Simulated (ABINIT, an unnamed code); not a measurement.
**K2Te (Fm-3m): changed settings of a GW run in ABINIT**

A base run on K2Te (Fm-3m), then changed inputs.

Main program and level: ABINIT 10.8.3; LDA and many-body steps on it, plane waves.

The database entry behind the starting cell differs from later determinations by our own check (0.1 to 0.3 % short, probably kX units), so it need not match the best structure at ambient conditions.

## 1. Starting point

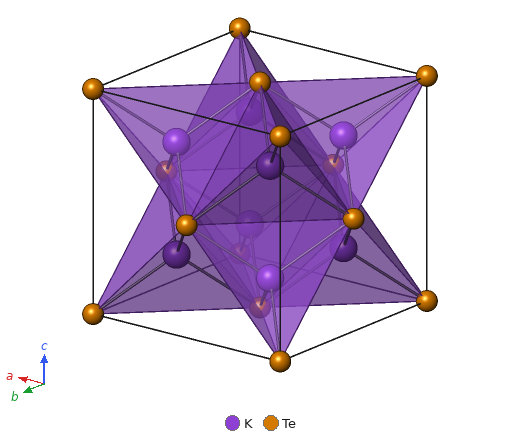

The starting structure, seen from a free direction (potassium purple, tellurium orange). This picture shows the conventional cell, with its axes. Some periodic images of atoms are drawn too.

The cell and positions come from the Crystallography Open Database and are kept as given unless a step says otherwise. Spin-orbit coupling is left out unless a step names it.

## 2. Screening, 2×2×2 mesh, 110 bands, screening to 114.3 eV

This step: ABINIT 10.8.3; RPA screening on LDA, plane waves, norm-conserving pseudopotentials.

The RPA dielectric matrix is built and inverted for each q.

Contents of run.abi:

```
acell 3*1.0 Angstrom
rprim 
  -0.000000000000 4.076000000000 4.076000000000
  4.076000000000 -0.000000000000 4.076000000000
  4.076000000000 4.076000000000 -0.000000000000
ntypat 2
znucl 19 52
natom 3
typat 1 1 2
xred 
  0.250000000000 0.250000000000 0.250000000000
  0.750000000000 0.750000000000 0.750000000000
  0.000000000000 0.000000000000 0.000000000000
pp_dirpath "pseudos"
pseudos "K.upf, Te.upf"
ecut 39
ngkpt 2 2 2
nshiftk 1
shiftk 0 0 0
kptopt 1
chksymbreak 0
istwfk *1
occopt 1
irdwfk 1
optdriver 3
nband 110
ecuteps 4.2
inclvkb 2
awtr 1
symchi 1
indata_prefix "in"
outdata_prefix "out"
tmpdata_prefix "tmp"
```

Launch:

```bash
OMP_NUM_THREADS=1 mpirun -n 4 abinit run.abi > log
```

Log:

```text
.Version 10.8.3 of ABINIT. v10.8.2 released Aug 2026.

 Symmetries : space group Fm -3 m (#225); Bravais cF (face-center cubic)
[... echo of the input left out ...]
== DATASET  1 ==================================================================
-   mpi_nproc: 4, omp_nthreads: 1 (-1 if OMP is not activated)

--- !DatasetInfo
iteration_state: {dtset: 1, }
dimensions: {natom: 3, nkpt: 3, mband: 110, nsppol: 1, nspinor: 1, nspden: 1, mpw: 10777, }
cutoff_energies: {ecut:  39.0, pawecutdg:  -1.0, }
electrons: {nelect:   4.20000000E+01, charge:   0.00000000E+00, occopt:   1.00000000E+00, tsmear:   1.00000000E-02, }

 SCREENING: Calculation of the susceptibility and dielectric matrices

 Based on a program developped by R.W. Godby, V. Olevano, G. Onida, and L. Reining.
 Incorporated in ABINIT by V. Olevano, G.-M. Rignanese, and M. Torrent.
.Using double precision arithmetic ; gwpc =  8

[... cell and pseudopotentials left out ...]
--------------------------------------------------------------------------------

 ==== K-mesh for the wavefunctions ====
 Number of points in the irreducible wedge :     3
[... list of points left out ...]
 Together with 48 symmetry operations and time-reversal symmetry
 yields     8 points in the full Brillouin Zone.

 ==== Q-mesh for the screening function ====
 Number of points in the irreducible wedge :     3
[... list of points left out ...]
 Together with 48 symmetry operations and time-reversal symmetry
 yields     8 points in the full Brillouin Zone.

 setmesh: FFT mesh size selected  =    45x   45x   45
          total number of points  =        91125

 vcoul_init : cutoff-mode = AUXILIARY_FUNCTION
 q-points for optical limit:   1
     1)      0.000010    0.000020    0.000030

- screening: taking advantage of time-reversal symmetry
- Maximum band index for partially occupied states nbvw = 21
- Remaining bands to be divided among processors   nbcw = 89
- Number of bands treated by each node ~22

 Number of electrons calculated from density =   42.0000; Expected =   42.0000
 average of density, n =  0.045954
 r_s =    1.7319
 omega_plasma =   20.6783 [eV]

 calculating chi0 at frequencies [eV] :
  1    0.000000E+00    0.000000E+00
  2    0.000000E+00    2.067834E+01

--------------------------------------------------------------------------------
  q-point number  1        q = ( 0.000000, 0.000000, 0.000000) [r.l.u.]
--------------------------------------------------------------------------------
[... chi0 elements left out ...]
 For q-point:  0.000010 0.000020 0.000030
  dielectric constant =   4.7979
  dielectric constant without local fields =   5.9917

  Average fulfillment of the sum rule on Im[epsilon] for q-point    1 :     45.51  [%]
[... wings left out ...]
  q-point number  2        q = ( 0.500000, 0.000000, 0.000000) [r.l.u.]
--------------------------------------------------------------------------------
[... chi0 elements left out ...]
  Average fulfillment of the sum rule on Im[epsilon] for q-point    2 :     50.25  [%]

 [... 1 further q-points ...]
```

Wall time 22 s (4 MPI ranks of Intel Xeon Platinum 8259CL at 2.50GHz (Skylake/Cascade Lake), shared host); peak memory 1.4 GiB.

This step gave:

- ε∞ with local fields, on this mesh, along the program's q direction: 4.798
- the same without local fields: 5.992
- plasma frequency: 20.68 eV
- plane waves in the screening matrix: 339

Local fields lower ε∞ by 20 %. On a Γ-centred mesh this coarse the value itself is usually too large, while a short band sum pulls it down.

## 3. Base

The self-energy is evaluated for the states that the input lists, and the levels follow from it, in one-shot runs by the linearised quasiparticle equation.

This step: G0W0 on LDA, plane waves, norm-conserving pseudopotentials.

run.abi: that of step 2 with these lines changed.

```diff
@@ -24,8 +24,17 @@
 irdwfk 1
-optdriver 3
+optdriver 4
 nband 110
+gwcalctyp 0
+ecutsigx 39
+symsigma 1
+nkptgw 2
+kptgw 
+  0.5000000000 0.0000000000 0.0000000000
+  0.0000000000 0.0000000000 0.0000000000
+bdgw 
+  20 23
+  19 24
 ecuteps 4.2
-inclvkb 2
-awtr 1
-symchi 1
+irdscr 1
+ppmodel 1
 indata_prefix "in"
```

Log:

```text
.Version 10.8.3 of ABINIT. v10.8.2 released Aug 2026.

 Symmetries : space group Fm -3 m (#225); Bravais cF (face-center cubic)
[... echo of the input left out ...]
== DATASET  1 ==================================================================
-   mpi_nproc: 4, omp_nthreads: 1 (-1 if OMP is not activated)

--- !DatasetInfo
iteration_state: {dtset: 1, }
dimensions: {natom: 3, nkpt: 3, mband: 110, nsppol: 1, nspinor: 1, nspden: 1, mpw: 10777, }
cutoff_energies: {ecut:  39.0, pawecutdg:  -1.0, }
electrons: {nelect:   4.20000000E+01, charge:   0.00000000E+00, occopt:   1.00000000E+00, tsmear:   1.00000000E-02, }

 SIGMA: Calculation of the GW corrections

 Based on a program developped by R.W. Godby, V. Olevano, G. Onida, and L. Reining.
 Incorporated in ABINIT by V. Olevano, G.-M. Rignanese, and M. Torrent.
.Using double precision arithmetic ; gwpc =  8

[... cell and pseudopotentials left out ...]
--------------------------------------------------------------------------------

 ==== K-mesh for the wavefunctions ====
 Number of points in the irreducible wedge :     3
[... list of points left out ...]
 Together with 48 symmetry operations and time-reversal symmetry
 yields     8 points in the full Brillouin Zone.

 ==== Q-mesh for screening function ====
 Number of points in the irreducible wedge :     3
[... list of points left out ...]
 Together with 48 symmetry operations and time-reversal symmetry
 yields     8 points in the full Brillouin Zone.

 vcoul_init : cutoff-mode = AUXILIARY_FUNCTION
 q-points for optical limit:   1
     1)      0.000010    0.000020    0.000030
 setmesh: FFT mesh size selected  =    64x   64x   64
          total number of points  =       262144

 Number of electrons calculated from density =   42.0000; Expected =   42.0000
 average of density, n =  0.045954
 r_s =    1.7319
 omega_plasma =   20.6783 [eV]

 === KS Band Gaps ===
  >>>> For spin  1
   Minimum direct gap =   2.0205 [eV], located at k-point      :   0.0000  0.0000  0.0000
   Fundamental gap    =   1.9619 [eV], Top of valence bands at :   0.5000  0.0000  0.0000
                                       Bottom of conduction at :   0.0000  0.0000  0.0000
 SIGMA fundamental parameters:
 PLASMON POLE MODEL  1
 number of plane-waves for SigmaX                10777
 number of plane-waves for SigmaC and W            339
 number of plane-waves for wavefunctions         10777
 number of bands                                   110
 number of independent spin polarizations            1
 number of spinorial components                      1
 number of k-points in IBZ                           3
 number of q-points in IBZ                           3
 number of symmetry operations                      48
 number of k-points in BZ                            8
 number of q-points in BZ                            8
 number of frequencies for dSigma/dE                 9
 frequency step for dSigma/dE [eV]                0.25
 number of omega for Sigma on real axis              0
 max omega for Sigma on real axis  [eV]           0.00
 zcut for avoiding poles [eV]                     0.10

 EPSILON^-1 parameters (SCR file):
 dimension of the eps^-1 matrix on file            339
 dimension of the eps^-1 matrix used               339
 number of plane-waves for wavefunctions         10777
 number of bands                                   110
 number of q-points in IBZ                           3
 number of frequencies                               2
 number of real frequencies                          1
 number of imag frequencies                          1

 matrix elements of self-energy operator (all in [eV])

 Perturbative Calculation

--- !SelfEnergy_ee
iteration_state: {dtset: 1, }
kpoint     : [   0.500,    0.000,    0.000, ]
spin       : 1
KS_gap     :    3.786
QP_gap     :    5.203
Delta_QP_KS:    1.417
data: !SigmaeeData |
     Band     E0 <VxcDFT>   SigX SigC(E0)      Z dSigC/dE  Sig(E)    E-E0       E
       20   1.353 -11.612 -13.582   1.447   0.794  -0.260 -12.027  -0.416   0.937
       21   1.353 -11.612 -13.582   1.447   0.794  -0.260 -12.027  -0.416   0.937
       22   5.139  -7.490  -3.309  -2.965   0.824  -0.214  -6.489   1.001   6.140
       23   5.844  -7.187  -3.302  -2.890   0.822  -0.217  -6.369   0.818   6.662

--- !SelfEnergy_ee
iteration_state: {dtset: 1, }
kpoint     : [   0.000,    0.000,    0.000, ]
spin       : 1
KS_gap     :    2.020
QP_gap     :    3.269
Delta_QP_KS:    1.248
data: !SigmaeeData |
     Band     E0 <VxcDFT>   SigX SigC(E0)      Z dSigC/dE  Sig(E)    E-E0       E
       19   1.294 -11.435 -13.380   1.434   0.794  -0.259 -11.841  -0.406   0.888
       20   1.294 -11.435 -13.380   1.434   0.794  -0.259 -11.841  -0.406   0.888
       21   1.294 -11.435 -13.380   1.434   0.794  -0.259 -11.841  -0.406   0.888
       22   3.315  -6.857  -3.076  -2.766   0.830  -0.205  -6.015   0.842   4.157
       23   6.207  -8.430  -3.601  -3.022   0.820  -0.219  -6.948   1.483   7.689
       24   6.207  -8.430  -3.601  -3.022   0.820  -0.219  -6.948   1.483   7.689

== END DATASET(S) ==============================================================
================================================================================

 -outvars: echo values of variables after computation  --------
           etotal      0.0000000000E+00
            nband         110
             nkpt           3
          spgroup         225
 [... the other variables as echoed above ...]

 Calculation completed.
```

Run time: 14 s. Hardware: 4 MPI ranks; peak memory 1.4 GiB.

Numbers from this step:

```yaml
g0w0_gap_on_the_points_computed: 3.220 eV
starting_gap_on_the_mesh: 1.962 eV
k_of_the_valence_top: 0.5, 0, 0
k_of_the_conduction_bottom: 0, 0, 0
z_at_the_valence_top: 0.794
z_at_the_conduction_bottom: 0.83
least_direct_g0w0_gap_on_the_computed_points: 3.269 eV
```

The gap on the mesh goes from 1.96 eV to 3.22 eV, a correction of +1.26 eV.

## 4. Exchange cutoff of one hartree

run.abi: that of step 3 with these lines changed.

```diff
@@ -27,3 +27,3 @@
 gwcalctyp 0
-ecutsigx 39
+ecutsigx 1
 symsigma 1
```

Log:

```text
.Version 10.8.3 of ABINIT. v10.8.2 released Aug 2026.

 Symmetries : space group Fm -3 m (#225); Bravais cF (face-center cubic)
[... echo of the input left out ...]
== DATASET  1 ==================================================================
-   mpi_nproc: 4, omp_nthreads: 1 (-1 if OMP is not activated)

--- !DatasetInfo
iteration_state: {dtset: 1, }
dimensions: {natom: 3, nkpt: 3, mband: 110, nsppol: 1, nspinor: 1, nspden: 1, mpw: 10777, }
cutoff_energies: {ecut:  39.0, pawecutdg:  -1.0, }
electrons: {nelect:   4.20000000E+01, charge:   0.00000000E+00, occopt:   1.00000000E+00, tsmear:   1.00000000E-02, }

 SIGMA: Calculation of the GW corrections

 Based on a program developped by R.W. Godby, V. Olevano, G. Onida, and L. Reining.
 Incorporated in ABINIT by V. Olevano, G.-M. Rignanese, and M. Torrent.
.Using double precision arithmetic ; gwpc =  8

[... cell and pseudopotentials left out ...]
--------------------------------------------------------------------------------

 ==== K-mesh for the wavefunctions ====
 Number of points in the irreducible wedge :     3
[... list of points left out ...]
 Together with 48 symmetry operations and time-reversal symmetry
 yields     8 points in the full Brillouin Zone.

 ==== Q-mesh for screening function ====
 Number of points in the irreducible wedge :     3
[... list of points left out ...]
 Together with 48 symmetry operations and time-reversal symmetry
 yields     8 points in the full Brillouin Zone.

 vcoul_init : cutoff-mode = AUXILIARY_FUNCTION
 q-points for optical limit:   1
     1)      0.000010    0.000020    0.000030
 setmesh: FFT mesh size selected  =    36x   36x   36
          total number of points  =        46656

 Number of electrons calculated from density =   42.0000; Expected =   42.0000
[...]
number of omega for Sigma on real axis              0
 max omega for Sigma on real axis  [eV]           0.00
 zcut for avoiding poles [eV]                     0.10

 EPSILON^-1 parameters (SCR file):
 dimension of the eps^-1 matrix on file            339
 dimension of the eps^-1 matrix used                59
 number of plane-waves for wavefunctions         10777
 number of bands                                   110
 number of q-points in IBZ                           3
 number of frequencies                               2
 number of real frequencies                          1
 number of imag frequencies                          1

 matrix elements of self-energy operator (all in [eV])

 Perturbative Calculation

--- !SelfEnergy_ee
iteration_state: {dtset: 1, }
kpoint     : [   0.500,    0.000,    0.000, ]
spin       : 1
KS_gap     :    3.786
QP_gap     :    4.434
Delta_QP_KS:    0.648
data: !SigmaeeData |
     Band     E0 <VxcDFT>   SigX SigC(E0)      Z dSigC/dE  Sig(E)    E-E0       E
       20   1.353 -11.612 -11.648   1.586   0.801  -0.248 -10.370   1.242   2.595
       21   1.353 -11.612 -11.648   1.586   0.801  -0.248 -10.370   1.242   2.595
       22   5.139  -7.490  -2.159  -3.040   0.825  -0.213  -5.600   1.890   7.029
[...]
--- !SelfEnergy_ee
iteration_state: {dtset: 1, }
kpoint     : [   0.000,    0.000,    0.000, ]
spin       : 1
KS_gap     :    2.020
QP_gap     :    2.513
Delta_QP_KS:    0.492
data: !SigmaeeData |
     Band     E0 <VxcDFT>   SigX SigC(E0)      Z dSigC/dE  Sig(E)    E-E0       E
[...]
23   6.207  -8.430  -2.442  -3.107   0.823  -0.216  -6.060   2.370   8.577
       24   6.207  -8.430  -2.442  -3.107   0.823  -0.216  -6.060   2.370   8.577

== END DATASET(S) ==============================================================
================================================================================

 -outvars: echo values of variables after computation  --------
           etotal      0.0000000000E+00
            nband         110
             nkpt           3
          spgroup         225
 [... the other variables as echoed above ...]

 Calculation completed.
```

Run time: 5.9 s. Hardware: 4 MPI ranks; peak memory 0.29 GiB.

The run ended normally, though the input holds a fault or crude settings.

The fault put into this input: exchange cutoff of one hartree. It printed a gap of 2.39 eV, an artefact of the input.

## 5. The runs together

Times are wall times on 4 MPI ranks of Intel Xeon Platinum 8259CL at 2.50GHz (Skylake/Cascade Lake), shared host, good to a factor of about two. A run's time includes the screening step that it read.

| run | mesh | bands | screening cutoff (eV) | DFT gap (eV) | gap on the mesh (eV) | direct (eV) | ε∞ used | time |
| --- | --- | --- | --- | --- | --- | --- | --- | --- |
| base | 2×2×2 | 110 | 114.3 | 1.962 | 3.220 | 3.269 | 4.80 | 37 s |

## 6. Summary of results

| Item | Value |
| --- | --- |
| base | 3.220 eV |
| known limits | not at the basis limit; no spin-orbit coupling; coarse k mesh |

Bands and cutoff are finite, so the gap is not at the basis limit. The miss can reach some tenths of an eV and take either sign; the mesh is an error of its own. In the G0W0 run levels were corrected at 2 k points alone, so a gap called «on the mesh» is the least over those, and an edge elsewhere would be missed. The 2×2×2 mesh is coarse for this cell, which bears on the long-range parts of exchange and screening. The many-body steps are scalar-relativistic: spin-orbit coupling is not in them.

[Paths, hosts, dates, memory and timing lines, banners, echoed tables and standing remarks are left out of the program output.]

[Logs are printed without paths, hosts, clocks, repeated set-up lines and the standing remarks that a program may print on its own settings, such as how far it seeks lower states.]

[Runs of the session that timed out or met a known fault of the program may be left out.]

[Hosts, paths, dates, database ids (printed as entryN), source tags and the programs' standing remarks are cut or masked in the printed files.]

[G0W0 gaps are taken among the corrected bands and points alone; a level outside them can change the order at an edge.]

[Where the unnamed code stands beside ABINIT at settings called matched, ABINIT's density can come from a denser mesh and the files from another edition; pairs whose starting gaps differed by over 0.03 eV were left out, so agreement reads better than it is.]
